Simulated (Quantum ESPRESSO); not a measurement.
# YbPb: parallel and opposed starts

Does YbPb prefer parallel or opposed moments, or none?

Method: PBE; plane waves with SSSP 1.3 efficiency PBE potentials, no spin-orbit coupling, in Quantum ESPRESSO 7.5.

### Step 1. The starting structure

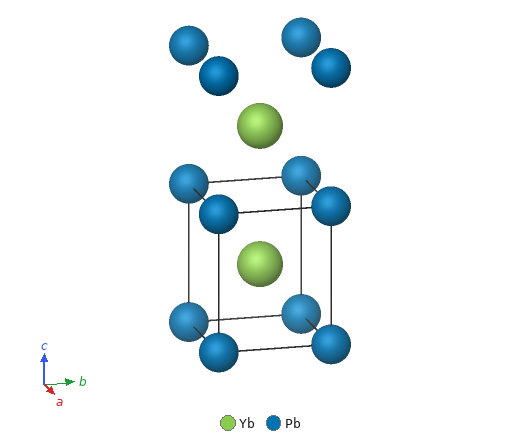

The cell as given, slightly off an axis (ytterbium green, lead blue). 1×1×2 cells are drawn. Some periodic images of atoms are drawn too.

Structure file:

```
Yb Pb
1.0
     3.59564    0.00000    0.00000
     0.00000    3.59564    0.00000
     0.00000    0.00000    4.44300
Yb Pb
1 1
Direct
  0.50000 0.50000 0.50000
  0.00000 0.00000 0.00000
```

The cell comes from the Crystallography Open Database.

### Step 2. Run 1 (ferro +)

The signs are those of the starting moments on the seeded atoms, the atoms that are given a moment.

ASE passes magmoms on as starting_magnetization. pw.x reads values of 1 or more as Bohr magnetons; where all are smaller, it reads them as fractions of the valence charge.

File pw.py:

```python
from ase import Atoms
from ase.calculators.espresso import Espresso, EspressoProfile

atoms = Atoms(['Yb', 'Pb'],
    cell=[[3.59563798, 0.0, 0.0],
         [0.0, 3.59563798, 0.0],
         [0.0, 0.0, 4.443]],
    scaled_positions=[[0.5, 0.5, 0.5],
         [0.0, 0.0, 0.0]],
    pbc=True,
    magmoms=[1.0, 0.0])
input_data = {
    'control': {'calculation': 'scf', 'prefix': 'pwscf', 'outdir': './tmp', 'disk_io': 'nowf'},
    'system': {'ecutwfc': 50.0, 'ecutrho': 400.0, 'nbnd': 27, 'occupations': 'smearing', 'smearing': 'fd', 'degauss': 0.00734986, 'nspin': 2},
    'electrons': {'conv_thr': 4e-09, 'electron_maxstep': 150, 'mixing_beta': 0.3},
}
atoms.calc = Espresso(
    profile=EspressoProfile(command='mpirun -n 4 pw.x -nk 4', pseudo_dir='pseudo'),
    pseudopotentials={'Yb': 'Yb.paw.z_24.atompaw.wentzcovitch.v1.2.upf', 'Pb': 'Pb.pbe-dn-kjpaw_psl.0.2.2.UPF'},
    input_data=input_data,
    kpts=(8, 8, 8),
    koffset=(0, 0, 0))
atoms.get_potential_energy()
energy = atoms.calc.results['free_energy']
print(f'free energy: {energy:.6f} eV')
print('site moments (muB):', atoms.get_magnetic_moments().round(3))
```

Started as:

```sh
$ OMP_NUM_THREADS=1 python3 pw.py > pw.log
```

Output:

```text
free energy: -25602.300394 eV
site moments (muB): [-0.  0.]

--- espresso.pwo ---
Program PWSCF v.7.5 starts

Warning: card &CELL ignored
Warning: card &FCP ignored
Warning: card &RISM ignored

     file Yb.paw.z_24.atompaw.wentzcovitch.v1.2.upf: wavefunction(s)  6S 0P 5D 0D 4F 0F renormalized
     file Pb.pbe-dn-kjpaw_psl.0.2.2.UPF: wavefunction(s)  6S renormalized
     Message from routine setup:
     using ibrav=0 with symmetry is DISCOURAGED, use correct ibrav instead

     K-points division:     npool     =       4
     Subspace diagonalization in iterative solution of the eigenvalue problem:

     G-vector sticks info
     --------------------
     sticks:   dense  smooth     PW     G-vecs:    dense   smooth      PW
     Sum        1473     741    221                52485    18481    3161

     Using Slab Decomposition

     bravais-lattice index     =            0
     lattice parameter (alat)  =       6.7948  a.u.
     unit-cell volume          =     387.6367 (a.u.)^3
     number of atoms/cell      =            2
     number of atomic types    =            2
     number of electrons       =        38.00
     number of Kohn-Sham states=           27
     kinetic-energy cutoff     =      50.0000  Ry
     charge density cutoff     =     400.0000  Ry
     scf convergence threshold =      4.0E-09
     mixing beta               =       0.3000
     number of iterations used =            8  plain     mixing
     Exchange-correlation= SLA  PW   PBX  PBC
                           (   1   4   3   4   0   0   0)

     celldm(1)=   6.794771  celldm(2)=   0.000000  celldm(3)=   0.000000
     celldm(4)=   0.000000  celldm(5)=   0.000000  celldm(6)=   0.000000

     crystal axes: (cart. coord. in units of alat)
               a(1) = (   1.000000   0.000000   0.000000 )
               a(2) = (   0.000000   1.000000   0.000000 )
               a(3) = (   0.000000   0.000000   1.235664 )

     reciprocal axes: (cart. coord. in units 2 pi/alat)
               b(1) = (  1.000000  0.000000  0.000000 )
               b(2) = (  0.000000  1.000000  0.000000 )
               b(3) = (  0.000000  0.000000  0.809282 )

     PseudoPot. # 1 for Yb read from file:
     Yb.paw.z_24.atompaw.wentzcovitch.v1.2.upf
     Pseudo is Projector augmented-wave + core cor, Zval = 24.0
     Generated using ATOMPAW code
     Shape of augmentation charge: BESSEL
     Using radial grid of 1117 points,  8 beta functions with:
                l(1) =   0
                l(2) =   0
                l(3) =   1
                l(4) =   1
                l(5) =   2
                l(6) =   2
                l(7) =   3
                l(8) =   3
     Q(r) pseudized with 0 coefficients

     PseudoPot. # 2 for Pb read from file:
     Pb.pbe-dn-kjpaw_psl.0.2.2.UPF
     Pseudo is Projector augmented-wave + core cor, Zval = 14.0
     Generated using "atomic" code by A. Dal Corso  v.5.0.99 svn rev. 10869
     Shape of augmentation charge: PSQ
     Using radial grid of 1281 points,  6 beta functions with:
                l(1) =   0
                l(2) =   0
                l(3) =   1
                l(4) =   1
                l(5) =   2
                l(6) =   2
     Q(r) pseudized with 0 coefficients

     atomic species   valence    mass     pseudopotential
     Yb               24.00   173.05400     Yb( 1.00)
     Pb               14.00   207.20000     Pb( 1.00)

     Starting magnetic structure
     atomic species   magnetization
     Yb              0.042
     Pb              0.000

     16 Sym. Ops., with inversion, found

   Cartesian axes

     site n.     atom                  positions (alat units)
         1        Yb     tau(   1) = (   0.5000000   0.5000000   0.6178319  )
         2        Pb     tau(   2) = (   0.0000000   0.0000000   0.0000000  )

     number of k points=    75  Fermi-Dirac smearing, width (Ry)=  0.0073
                       cart. coord. in units 2pi/alat
        k(    1) = (   0.0000000   0.0000000   0.0000000), wk =   0.0019531
        k(    2) = (   0.0000000   0.0000000   0.1011602), wk =   0.0039062
        k(    3) = (   0.0000000   0.0000000   0.2023204), wk =   0.0039062
        k(    4) = (   0.0000000   0.0000000   0.3034806), wk =   0.0039062
        k(    5) = (   0.0000000   0.0000000  -0.4046408), wk =   0.0019531
        [... 70 further k-points ...]

     Dense  grid:    52485 G-vectors     FFT dimensions: (  45,  45,  54)

     Smooth grid:    18481 G-vectors     FFT dimensions: (  32,  32,  40)

     Generating pointlists ...
     new r_m :   0.3873 (alat units)  2.6319 (a.u.) for type    1
     new r_m :   0.3873 (alat units)  2.6319 (a.u.) for type    2

     Initial potential from superposition of free atoms

     starting charge      37.9936, renormalised to      38.0000
     Starting wfcs are   41 randomized atomic wfcs
     Checking if some PAW data can be deallocated...

     Self-consistent Calculation

     iteration #  1     ecut=    50.00 Ry     beta= 0.30
     Davidson diagonalization with overlap
     ethr =  1.00E-02,  avg # of iterations =  6.5

     Threshold (ethr) on eigenvalues was too large:
     Diagonalizing with lowered threshold

     Davidson diagonalization with overlap
     ethr =  9.79E-04,  avg # of iterations =  1.7

     total energy              =   -1881.55690513 Ry
     estimated scf accuracy    <       0.37106768 Ry

     total magnetization       =     0.04 Bohr mag/cell
     absolute magnetization    =     0.05 Bohr mag/cell

     iteration #  2     ecut=    50.00 Ry     beta= 0.30
     Davidson diagonalization with overlap
     ethr =  9.76E-04,  avg # of iterations =  3.0

     total energy              =   -1881.08495763 Ry
     estimated scf accuracy    <       3.97051409 Ry

     total magnetization       =     2.22 Bohr mag/cell
     absolute magnetization    =     2.23 Bohr mag/cell

     iteration #  3     ecut=    50.00 Ry     beta= 0.30
     Davidson diagonalization with overlap
     ethr =  9.76E-04,  avg # of iterations =  2.2

     total energy              =   -1881.73138207 Ry
     estimated scf accuracy    <       0.19494846 Ry

     total magnetization       =     0.03 Bohr mag/cell
     absolute magnetization    =     0.04 Bohr mag/cell

     [... further iterations left out ...]

     iteration # 17     ecut=    50.00 Ry     beta= 0.30
     Davidson diagonalization with overlap
     ethr =  4.38E-11,  avg # of iterations =  2.5

     total energy              =   -1881.73453582 Ry
     estimated scf accuracy    <       0.00000004 Ry

     total magnetization       =     0.00 Bohr mag/cell
     absolute magnetization    =     0.00 Bohr mag/cell

     iteration # 18     ecut=    50.00 Ry     beta= 0.30
     Davidson diagonalization with overlap
     ethr =  4.38E-11,  avg # of iterations =  1.0

     total energy              =   -1881.73453582 Ry
     estimated scf accuracy    <       0.00000002 Ry

     total magnetization       =    -0.00 Bohr mag/cell
     absolute magnetization    =     0.00 Bohr mag/cell

     iteration # 19     ecut=    50.00 Ry     beta= 0.30
     Davidson diagonalization with overlap
     ethr =  4.02E-11,  avg # of iterations =  1.0

     total energy              =   -1881.73453582 Ry
     estimated scf accuracy    <          4.5E-09 Ry

     total magnetization       =    -0.00 Bohr mag/cell
     absolute magnetization    =     0.00 Bohr mag/cell

     iteration # 20     ecut=    50.00 Ry     beta= 0.30
     Davidson diagonalization with overlap
     ethr =  1.19E-11,  avg # of iterations =  1.3

     Magnetic moment per site  (integrated on atomic sphere of radius R)
     atom   1 (R=0.387)  charge= 22.4321  magn= -0.0000
     atom   2 (R=0.387)  charge= 12.7615  magn=  0.0000

     End of self-consistent calculation

     Number of k-points >= 100: set verbosity='high' to print the bands.

     the Fermi energy is    13.2746 ev

!    total energy              =   -1881.73453582 Ry
     total all-electron energy =    -42775.263001 Ry
     estimated scf accuracy    <          1.4E-10 Ry
     smearing contrib. (-TS)   =      -0.00682517 Ry
     internal energy E=F+TS    =   -1881.72771066 Ry

     The total energy is F=E-TS. E is the sum of the following terms:
     one-electron contribution =    -407.75836518 Ry
     hartree contribution      =     197.16537624 Ry
     xc contribution           =     -82.77425625 Ry
     ewald contribution        =    -373.65918708 Ry
     one-center paw contrib.   =   -1214.70127839 Ry

     total magnetization       =    -0.00 Bohr mag/cell
     absolute magnetization    =     0.00 Bohr mag/cell

     convergence has been achieved in  20 iterations

=------------------------------------------------------------------------------=
   JOB DONE.
=------------------------------------------------------------------------------=
```

Wall time 58 s (4 MPI ranks of Intel Xeon 6975P-C (Granite Rapids), shared host); peak memory 1 GiB.

The spin moment in the atom's sphere vanishes on all atoms.

This step gave:

- smearing term TS: 0.09286 eV
- magnetization: 0 μB
- absolute magnetization: 0 μB
- final state: non-magnetic

### Step 3. Run 2, typed as antiferro q=(0,0,1/2) +−

This order needs a doubled cell of 4 atoms. The wavevector q is in fractions of the reciprocal vectors of the crystal's primitive cell, as the cells of these inputs are built from it; moments change sign between cells as cos(2π q·R).

File pw.py:

```python
from ase import Atoms
from ase.calculators.espresso import Espresso, EspressoProfile

atoms = Atoms(['Yb', 'Yb', 'Pb', 'Pb'],
    cell=[[3.59563798, 0.0, 0.0],
         [0.0, 3.59563798, 0.0],
         [0.0, 0.0, 8.886]],
    scaled_positions=[[0.5, 0.5, 0.25],
         [0.5, 0.5, 0.75],
         [0.0, 0.0, 0.0],
         [0.0, 0.0, 0.5]],
    pbc=True,
    magmoms=[1.0, -1.0, 0.0, 0.0])
input_data = {
    'control': {'calculation': 'scf', 'prefix': 'pwscf', 'outdir': './tmp', 'disk_io': 'nowf'},
    'system': {'ecutwfc': 50.0, 'ecutrho': 400.0, 'nbnd': 48, 'occupations': 'smearing', 'smearing': 'fd', 'degauss': 0.00734986, 'nspin': 2},
    'electrons': {'conv_thr': 8e-09, 'electron_maxstep': 150, 'mixing_beta': 0.3},
}
atoms.calc = Espresso(
    profile=EspressoProfile(command='mpirun -n 4 pw.x -nk 4', pseudo_dir='pseudo'),
    pseudopotentials={'Yb': 'Yb.paw.z_24.atompaw.wentzcovitch.v1.2.upf', 'Pb': 'Pb.pbe-dn-kjpaw_psl.0.2.2.UPF'},
    input_data=input_data,
    kpts=(8, 8, 4),
    koffset=(0, 0, 0))
atoms.get_potential_energy()
energy = atoms.calc.results['free_energy']
print(f'free energy: {energy:.6f} eV')
print('site moments (muB):', atoms.get_magnetic_moments().round(3))
```

Started as:

```sh
$ OMP_NUM_THREADS=1 python3 pw.py > pw.log
```

Output:

```text
[banner, memory and clock lines left out]
free energy: -51204.600787 eV
site moments (muB): [ 0.  0. -0. -0.]

--- espresso.pwo ---
Program PWSCF v.7.5 starts

Warning: card &CELL ignored
Warning: card &FCP ignored
Warning: card &RISM ignored

     file Yb.paw.z_24.atompaw.wentzcovitch.v1.2.upf: wavefunction(s)  6S 0P 5D 0D 4F 0F renormalized
     file Yb.paw.z_24.atompaw.wentzcovitch.v1.2.upf: wavefunction(s)  6S 0P 5D 0D 4F 0F renormalized
     file Pb.pbe-dn-kjpaw_psl.0.2.2.UPF: wavefunction(s)  6S renormalized
     Message from routine setup:
     using ibrav=0 with symmetry is DISCOURAGED, use correct ibrav instead

     bravais-lattice index     =            0
     lattice parameter (alat)  =       6.7948  a.u.
     unit-cell volume          =     775.2733 (a.u.)^3
     number of atoms/cell      =            4
     number of atomic types    =            3
     number of electrons       =        76.00
     number of Kohn-Sham states=           48
     kinetic-energy cutoff     =      50.0000  Ry
     charge density cutoff     =     400.0000  Ry
     scf convergence threshold =      8.0E-09
     mixing beta               =       0.3000
     number of iterations used =            8  plain     mixing
     Exchange-correlation= SLA  PW   PBX  PBC
                           (   1   4   3   4   0   0   0)

     celldm(1)=   6.794771  celldm(2)=   0.000000  celldm(3)=   0.000000
     celldm(4)=   0.000000  celldm(5)=   0.000000  celldm(6)=   0.000000

     crystal axes: (cart. coord. in units of alat)
               a(1) = (   1.000000   0.000000   0.000000 )
               a(2) = (   0.000000   1.000000   0.000000 )
               a(3) = (   0.000000   0.000000   2.471328 )

     reciprocal axes: (cart. coord. in units 2 pi/alat)
               b(1) = (  1.000000  0.000000  0.000000 )
               b(2) = (  0.000000  1.000000  0.000000 )
               b(3) = (  0.000000  0.000000  0.404641 )

     PseudoPot. # 1 for Yb read from file:
     Yb.paw.z_24.atompaw.wentzcovitch.v1.2.upf
     Pseudo is Projector augmented-wave + core cor, Zval = 24.0

     PseudoPot. # 2 for Yb read from file:
     Yb.paw.z_24.atompaw.wentzcovitch.v1.2.upf
     Pseudo is Projector augmented-wave + core cor, Zval = 24.0

     PseudoPot. # 3 for Pb read from file:
     Pb.pbe-dn-kjpaw_psl.0.2.2.UPF
     Pseudo is Projector augmented-wave + core cor, Zval = 14.0

     atomic species   valence    mass     pseudopotential
     Yb               24.00   173.05400     Yb( 1.00)
     Yb1              24.00   173.05400     Yb( 1.00)
     Pb               14.00   207.20000     Pb( 1.00)

     Starting magnetic structure
     atomic species   magnetization
     Yb              0.042
     Yb1            -0.042
     Pb              0.000

     16 Sym. Ops., with inversion, found ( 8 have fractional translation)

   Cartesian axes

     site n.     atom                  positions (alat units)
         1        Yb     tau(   1) = (   0.5000000   0.5000000   0.6178319  )
         2        Yb1    tau(   2) = (   0.5000000   0.5000000   1.8534958  )
         3        Pb     tau(   3) = (   0.0000000   0.0000000   0.0000000  )
         4        Pb     tau(   4) = (   0.0000000   0.0000000   1.2356639  )

     number of k points=    45  Fermi-Dirac smearing, width (Ry)=  0.0073
                       cart. coord. in units 2pi/alat
        k(    1) = (   0.0000000   0.0000000   0.0000000), wk =   0.0039062
        k(    2) = (   0.0000000   0.0000000   0.1011602), wk =   0.0078125
        k(    3) = (   0.0000000   0.0000000  -0.2023204), wk =   0.0039062
        k(    4) = (   0.0000000   0.1250000   0.0000000), wk =   0.0156250
        k(    5) = (   0.0000000   0.1250000   0.1011602), wk =   0.0312500
        [... 40 further k-points ...]

     Dense  grid:   104827 G-vectors     FFT dimensions: (  45,  45, 108)

     Smooth grid:    37031 G-vectors     FFT dimensions: (  32,  32,  80)

     Generating pointlists ...
     new r_m :   0.3873 (alat units)  2.6319 (a.u.) for type    1
     new r_m :   0.3873 (alat units)  2.6319 (a.u.) for type    2
     new r_m :   0.3873 (alat units)  2.6319 (a.u.) for type    3

     Initial potential from superposition of free atoms

     starting charge      75.9873, renormalised to      76.0000
     Starting wfcs are   82 randomized atomic wfcs
     Checking if some PAW data can be deallocated...

     Self-consistent Calculation

     iteration #  1     ecut=    50.00 Ry     beta= 0.30
     Davidson diagonalization with overlap
     ethr =  1.00E-02,  avg # of iterations =  2.9

     Threshold (ethr) on eigenvalues was too large:
     Diagonalizing with lowered threshold

     Davidson diagonalization with overlap
     ethr =  9.48E-04,  avg # of iterations =  2.2

     total energy              =   -3763.11266860 Ry
     estimated scf accuracy    <       0.72544181 Ry

     total magnetization       =     0.00 Bohr mag/cell
     absolute magnetization    =     0.14 Bohr mag/cell

     iteration #  2     ecut=    50.00 Ry     beta= 0.30
     Davidson diagonalization with overlap
     ethr =  9.55E-04,  avg # of iterations =  3.7

     total energy              =   -3762.14966019 Ry
     estimated scf accuracy    <       8.20947848 Ry

     total magnetization       =     0.19 Bohr mag/cell
     absolute magnetization    =     4.59 Bohr mag/cell

     [... further iterations left out ...]

     iteration # 30     ecut=    50.00 Ry     beta= 0.30
     Davidson diagonalization with overlap
     ethr =  2.68E-10,  avg # of iterations =  5.7

     total energy              =   -3763.46907161 Ry
     estimated scf accuracy    <       0.00000017 Ry

     total magnetization       =    -0.00 Bohr mag/cell
     absolute magnetization    =     0.00 Bohr mag/cell

     iteration # 31     ecut=    50.00 Ry     beta= 0.30
     Davidson diagonalization with overlap
     ethr =  2.29E-10,  avg # of iterations =  1.5

     Magnetic moment per site  (integrated on atomic sphere of radius R)
     atom   1 (R=0.387)  charge= 22.4321  magn=  0.0001
     atom   2 (R=0.387)  charge= 22.4321  magn=  0.0000
     atom   3 (R=0.387)  charge= 12.7615  magn= -0.0000
     atom   4 (R=0.387)  charge= 12.7615  magn= -0.0000

     End of self-consistent calculation

     [... lines left out ...]
     the Fermi energy is    13.2745 ev

!    total energy              =   -3763.46907163 Ry
     total all-electron energy =    -85550.526003 Ry
     estimated scf accuracy    <          2.1E-09 Ry
     smearing contrib. (-TS)   =      -0.01364865 Ry
     internal energy E=F+TS    =   -3763.45542299 Ry

     The total energy is F=E-TS. E is the sum of the following terms:
     one-electron contribution =    -815.51870315 Ry
     hartree contribution      =     394.33232794 Ry
     xc contribution           =    -165.54865022 Ry
     ewald contribution        =    -747.31837416 Ry
     one-center paw contrib.   =   -2429.40202340 Ry

     total magnetization       =     0.00 Bohr mag/cell
     absolute magnetization    =     0.00 Bohr mag/cell

     convergence has been achieved in  31 iterations
```

Elapsed: 3.5 min, on 4 MPI ranks; peak memory 1.8 GiB.

Spin moment in the atom's sphere by atom:

| atom | spin moment in the atom's sphere (μB) |
| --- | --- |
| Yb1 | 0.0001 |
| Yb2 | 0.0000 |
| Pb3 | 0.0000 |
| Pb4 | 0.0000 |

This step gave:

* smearing term TS: 0.1857 eV
* magnetization: 0 μB
* absolute magnetization: 0 μB
* final state: non-magnetic

(Continued in part 2 of 2.)

[Logs and program files are shortened in this print: banners, set-up blocks, solver, clock and traceback lines can be left out without a mark of their own.]

[Logs are printed without paths, hosts, clocks, repeated set-up lines and the standing remarks that a program may print on its own settings, such as how far it seeks lower states.]

[Hosts, paths, dates, database ids (printed as entryN), source tags and the programs' standing remarks are cut or masked in the printed files.]

[Where a cell is said to come from a database of computed structures, the database is the Materials Project.]
